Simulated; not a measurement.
**C3H6Si: a spread of methods and bases**

Aim: run C3H6Si under a spread of inputs, and see what each costs and gives.

The runs use an electronic-structure code, Gaussian basis; the settings change from run to run.

## Step 1: The relaxed structure

An earlier PBE0-D4 in a triple-zeta def2 set relaxation fixed the geometry.

SMILES `CC1=C[SiH2]1`, 10 atoms, charge 0, spin multiplicity 1.

Atoms are counted from 1 here; the program's logs count them from 0.

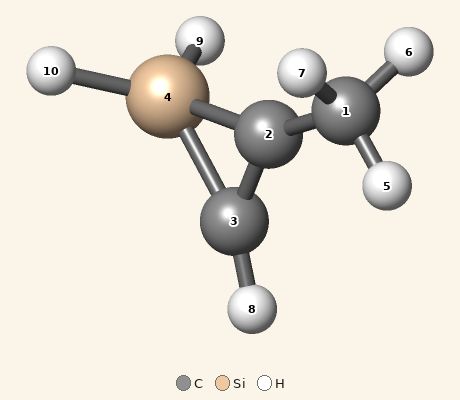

The structure; carbon grey, silicon light orange, hydrogen white; atoms are numbered from 1 in the order of the file.

As a file:

```xyz
10
C3H6Si
C    -0.8076    0.8129   -1.0779
C    -0.0674   -0.0151   -0.1028
C     0.1434   -1.3079    0.1385
Si    1.0033   -0.2744    1.3401
H    -1.3347    0.2017   -1.8155
H    -1.5347    1.4473   -0.5638
H    -0.1237    1.4850   -1.6032
H    -0.1693   -2.2403   -0.3176
H     0.5037   -0.1051    2.7277
H     2.4701   -0.0552    1.2773
```

## Step 2: PBE0/def2-TZVP

This run has D4 dispersion, high accuracy.

in.yaml

```yaml
crystal:
  periodic: [false, false, false]
  atoms:
    - {symbol: C, position_ang: [-0.807644, 0.812867, -1.077890]}
    - {symbol: C, position_ang: [-0.067402, -0.015070, -0.102777]}
    - {symbol: C, position_ang: [0.143398, -1.307896, 0.138532]}
    - {symbol: Si, position_ang: [1.003298, -0.274353, 1.340087]}
    - {symbol: H, position_ang: [-1.334721, 0.201690, -1.815469]}
    - {symbol: H, position_ang: [-1.534710, 1.447331, -0.563808]}
    - {symbol: H, position_ang: [-0.123703, 1.484960, -1.603193]}
    - {symbol: H, position_ang: [-0.169252, -2.240286, -0.317580]}
    - {symbol: H, position_ang: [0.503698, -0.105137, 2.727654]}
    - {symbol: H, position_ang: [2.470136, -0.055207, 1.277341]}
basis:
  gaussian: {orbitals: def2-TZVP}
hamiltonian: {xc: {name: PBE0}, dispersion: d4}
accuracy: high
```

Run with:

```console
$ dft run in.yaml --threads 2 --pin off --events-out ev --progress --plain --max-ram 4352MiB
```

Output:

```text
Functional definition: PBE0
  name "PBE0"
  cite "Adamo & Barone, J. Chem. Phys. 110, 6158 (1999) doi:10.1063/1.478522"
  cite "Perdew, Burke & Ernzerhof, Phys. Rev. Lett. 77, 3865 (1996) doi:10.1103/PhysRevLett.77.3865"
  parent pbe
  parameter a = 0.25
  parameter kappa = 0.804
  parameter beta = 0.06672455060314922
  exchange = (1 - a)*pbe_x(kappa = kappa, mu = beta*pi^2/3) + a*exact_x
  correlation = pbe_c(beta = beta)
3047 factors; integrals over basis functions are off by at most 3.8e-9 eV
mean field evaluation 1: about -11069.3239 eV, gradient 6.1e1 eV
mean field evaluation 2: about -11058.2775 eV, gradient 8.5e1 eV
mean field evaluation 4: about -11078.3746 eV, gradient 5.6e0 eV
mean field evaluation 8: about -11078.6189 eV, gradient 8.8e-1 eV
mean field evaluation 16: about -11078.6209 eV, gradient 6.4e-5 eV
mean field -11078.62094335 eV, -407.1318103091 hartree, gradient 8.4e-9 eV, S^2 0.000000; 0 other end points of the search recorded, 0 dependent functions left out
reference -11078.62094646 eV, -407.1318104233 hartree; 19, 19 occupied and 147, 147 virtual orbitals, 3047 factors
Total energy: -11078.78003581 eV, -407.1376568492 hartree
```

It took 11 s on 2 threads of Arm Neoverse V2, shared host; peak memory 0.76 GiB.

## Step 3: B2GP-PLYP/aug-pcseg-2

This run has atoms shaken by 0.08 Å.

in.yaml

```yaml
crystal:
  periodic: [false, false, false]
  atoms:
    - {symbol: C, position_ang: [-0.839963, 0.796778, -1.016066]}
    - {symbol: C, position_ang: [-0.094272, 0.019887, -0.158766]}
    - {symbol: C, position_ang: [0.183546, -1.238193, 0.128200]}
    - {symbol: Si, position_ang: [0.989729, -0.282788, 1.243464]}
    - {symbol: H, position_ang: [-1.285555, 0.236871, -1.793168]}
    - {symbol: H, position_ang: [-1.441996, 1.308069, -0.407566]}
    - {symbol: H, position_ang: [-0.173071, 1.541759, -1.637756]}
    - {symbol: H, position_ang: [-0.012428, -2.336815, -0.324041]}
    - {symbol: H, position_ang: [0.448484, -0.250744, 2.739553]}
    - {symbol: H, position_ang: [2.447010, 0.030903, 1.241302]}
basis:
  gaussian: {orbitals: aug-pcseg-2}
hamiltonian: {xc: {name: B2GP-PLYP}}
output: {forces: true}
```

Same command.

Output (excerpt; [...] marks lines left out):

```text
Functional definition: B2GP-PLYP
  name "B2GP-PLYP"
  cite "Karton, Tarnopolsky, Lamère, Schatz & Martin, J. Phys. Chem. A 112, 12868 (2008) doi:10.1021/jp801805p"
  cite "Becke, Phys. Rev. A 38, 3098 (1988) doi:10.1103/PhysRevA.38.3098"
  cite "Lee, Yang & Parr, Phys. Rev. B 37, 785 (1988) doi:10.1103/PhysRevB.37.785"
[...]
1977 factors; integrals over basis functions are off by at most 6.6e-4 eV
[...]
mean field -11069.70951624 eV, -406.8043214032 hartree, gradient 5.2e-6 eV, S^2 0.000000; 0 other end points of the search recorded, 0 dependent functions left out
8 core orbitals not correlated: weight in the atoms' cores, before any rotation towards them, 1.000 or more for the frozen orbitals, at most 0.000 for the correlated occupied ones
reference -11069.70967434 eV, -406.8043272133 hartree; 11, 11 occupied and 307, 307 virtual orbitals, 1977 factors
[...]
Atom 0 at    -0.839963     0.796778    -1.016066 Å, force     2.505131     1.750938    -5.035079 eV/Å
Atom 1 at    -0.094272     0.019887    -0.158766 Å, force     2.378500    -1.703875     2.162756 eV/Å
Atom 2 at     0.183546    -1.238193     0.128200 Å, force    -1.502177    -5.950470    -3.450475 eV/Å
Atom 3 at     0.989729    -0.282788     1.243464 Å, force     1.364162     2.201105     4.368010 eV/Å
Atom 4 at    -1.285555     0.236871    -1.793168 Å, force    -1.163497    -0.616544    -0.543285 eV/Å
Atom 5 at    -1.441996     1.308069    -0.407566 Å, force    -2.961689     2.435371     1.551578 eV/Å
Atom 6 at    -0.173071     1.541759    -1.637756 Å, force    -1.140890    -1.083811     1.580677 eV/Å
Atom 7 at    -0.012428    -2.336815    -0.324041 Å, force     0.165842     2.927525     0.913429 eV/Å
Atom 8 at     0.448484    -0.250744     2.739553 Å, force     0.628088     0.125150    -1.483988 eV/Å
Atom 9 at     2.447010     0.030903     1.241302 Å, force    -0.273470    -0.085389    -0.063626 eV/Å
Dipole moment:    -0.092282     0.060620    -0.221420 e Å
```

Run time: 48 s. Hardware: 2 threads of Arm Neoverse V2, shared host; peak memory 1.4 GiB.

Largest force 7.041 eV/Å, dipole 1.19 D.

## Step 4: SPW92/6-31++G**

This run has unrestricted orbitals, finite nuclei.

in.yaml

```yaml
crystal:
  periodic: [false, false, false]
  atoms:
    - {symbol: C, position_ang: [-0.807644, 0.812867, -1.077890]}
    - {symbol: C, position_ang: [-0.067402, -0.015070, -0.102777]}
    - {symbol: C, position_ang: [0.143398, -1.307896, 0.138532]}
    - {symbol: Si, position_ang: [1.003298, -0.274353, 1.340087]}
    - {symbol: H, position_ang: [-1.334721, 0.201690, -1.815469]}
    - {symbol: H, position_ang: [-1.534710, 1.447331, -0.563808]}
    - {symbol: H, position_ang: [-0.123703, 1.484960, -1.603193]}
    - {symbol: H, position_ang: [-0.169252, -2.240286, -0.317580]}
    - {symbol: H, position_ang: [0.503698, -0.105137, 2.727654]}
    - {symbol: H, position_ang: [2.470136, -0.055207, 1.277341]}
basis:
  gaussian: {orbitals: "6-31++G**", nuclear_model: gaussian}
magnetization: {spin_polarized: true, initial_magnetization: 0}
hamiltonian: {xc: {name: SPW92}}
```

The command is unchanged.

Output:

```text
Functional definition: SPW92
  name "SPW92"
  cite "Dirac, Proc. Camb. Phil. Soc. 26, 376 (1930) doi:10.1017/S0305004100016108"
  cite "Slater, Phys. Rev. 81, 385 (1951) doi:10.1103/PhysRev.81.385"
  cite "Perdew & Wang, Phys. Rev. B 45, 13244 (1992) doi:10.1103/PhysRevB.45.13244"
  exchange = slater_x
  correlation = pw_c
1179 factors; their error is unknown
mean field evaluation 1: about -11004.7759 eV, gradient 5.7e1 eV
mean field evaluation 2: about -10924.0414 eV, gradient 1.2e2 eV
mean field evaluation 4: about -11021.0642 eV, gradient 1.5e1 eV
mean field evaluation 8: about -11022.2655 eV, gradient 2.7e-1 eV
mean field evaluation 16: about -11022.2006 eV, gradient 1.3e-3 eV
mean field -11022.20063871 eV, -405.0584023567 hartree, gradient 5.1e-5 eV, S^2 0.000000; 0 other end points of the search recorded, 0 dependent functions left out
reference -11022.20072323 eV, -405.0584054629 hartree; 19, 19 occupied and 97, 97 virtual orbitals, 1179 factors
Total energy: -11022.20072323 eV, -405.0584054629 hartree
```

Wall time 1.5 s (2 threads of Arm Neoverse V2, shared host).

⟨S²⟩ 0.000.

## Step 5: r2SCANh/def2-mTZVPP

This run has multiplicity 3, D3(BJ) with three-body dispersion.

in.yaml: that of step 4 with these lines changed.

```diff
@@ -14,4 +14,4 @@
 basis:
-  gaussian: {orbitals: "6-31++G**", nuclear_model: gaussian}
-magnetization: {spin_polarized: true, initial_magnetization: 0}
-hamiltonian: {xc: {name: SPW92}}
+  gaussian: {orbitals: def2-mTZVPP}
+magnetization: {spin_polarized: true, initial_magnetization: 2}
+hamiltonian: {xc: {name: r2SCANh}, dispersion: d3bjatm}
```

Launched as before.

Output (excerpt; [...] marks lines left out):

```text
Functional definition: r2SCANh
  name "r2SCANh"
  cite "Bursch, Neugebauer, Ehlert & Grimme, J. Chem. Phys. 156, 134105 (2022) doi:10.1063/5.0086040"
  cite "Furness, Kaplan, Ning, Perdew & Sun, J. Phys. Chem. Lett. 11, 8208 (2020) doi:10.1021/acs.jpclett.0c02405"
  cite "Furness, Kaplan, Ning, Perdew & Sun, J. Phys. Chem. Lett. 11, 9248 (2020) doi:10.1021/acs.jpclett.0c03077"
  parent r2scan
[...]
1144 factors; their error is unknown
[...]
mean field -11078.08701640 eV, -407.1121888557 hartree, gradient 1.7e-5 eV, S^2 2.020410; 3 other end points of the search recorded, 0 dependent functions left out
reference -11078.08702895 eV, -407.1121893168 hartree; 20, 18 occupied and 94, 96 virtual orbitals, 1144 factors
Total energy: -11078.14407507 eV, -407.1142857229 hartree
```

It took 9.5 s on 2 threads of Arm Neoverse V2, shared host.

⟨S²⟩ 2.020.

## Step 6: revPBE/cc-pVTZ-DK

Options: high accuracy, the search for lower states set to light.

in.yaml: that of step 5 with these lines changed.

```diff
@@ -14,4 +14,6 @@
 basis:
-  gaussian: {orbitals: def2-mTZVPP}
-magnetization: {spin_polarized: true, initial_magnetization: 2}
-hamiltonian: {xc: {name: r2SCANh}, dispersion: d3bjatm}
+  gaussian: {orbitals: cc-pVTZ-DK}
+hamiltonian: {xc: {name: revPBE}}
+accuracy: high
+scf: {lower_state_search: light}
+output: {forces: true}
```

Same command.

Output (excerpt; [...] marks lines left out):

```text
Functional definition: revPBE
  name "revPBE"
  cite "Zhang & Yang, Phys. Rev. Lett. 80, 890 (1998) doi:10.1103/PhysRevLett.80.890"
  cite "Perdew, Burke & Ernzerhof, Phys. Rev. Lett. 77, 3865 (1996) doi:10.1103/PhysRevLett.77.3865"
[...]
3670 factors; integrals over basis functions are off by at most 3.8e-9 eV
[...]
mean field -11101.20742123 eV, -407.9618480616 hartree, gradient 1.2e-8 eV, S^2 0.000000; 0 other end points of the search recorded, 0 dependent functions left out
[...]
reference -11101.20742624 eV, -407.9618482455 hartree; 19, 19 occupied and 189, 189 virtual orbitals, 3670 factors
Total energy: -11101.20742624 eV, -407.9618482455 hartree
Relativity: scalar
Atom 0 at    -0.807644     0.812867    -1.077890 Å, force    -0.054947     0.078190    -0.071870 eV/Å
Atom 1 at    -0.067402    -0.015070    -0.102777 Å, force    -0.227841     0.406087    -0.294891 eV/Å
Atom 2 at     0.143398    -1.307896     0.138532 Å, force    -0.076587    -0.678890    -0.127429 eV/Å
Atom 3 at     1.003298    -0.274353     1.340087 Å, force     0.425058     0.160654     0.581940 eV/Å
Atom 4 at    -1.334721     0.201690    -1.815469 Å, force    -0.131169    -0.125509    -0.182488 eV/Å
Atom 5 at    -1.534710     1.447331    -0.563808 Å, force    -0.174653     0.167536     0.096328 eV/Å
Atom 6 at    -0.123703     1.484960    -1.603193 Å, force     0.137878     0.175755    -0.133960 eV/Å
Atom 7 at    -0.169252    -2.240286    -0.317580 Å, force    -0.063839    -0.246858    -0.095056 eV/Å
Atom 8 at     0.503698    -0.105137     2.727654 Å, force    -0.087469     0.027160     0.239462 eV/Å
Atom 9 at     2.470136    -0.055207     1.277341 Å, force     0.253569     0.035874    -0.012035 eV/Å
Dipole moment:    -0.124952     0.068717    -0.166986 e Å
```

Run time: 18 s. Hardware: 2 threads of Arm Neoverse V2, shared host; peak memory 1 GiB.

Largest force 0.738 eV/Å, dipole 1.05 D.

[end of part 1 of 2]
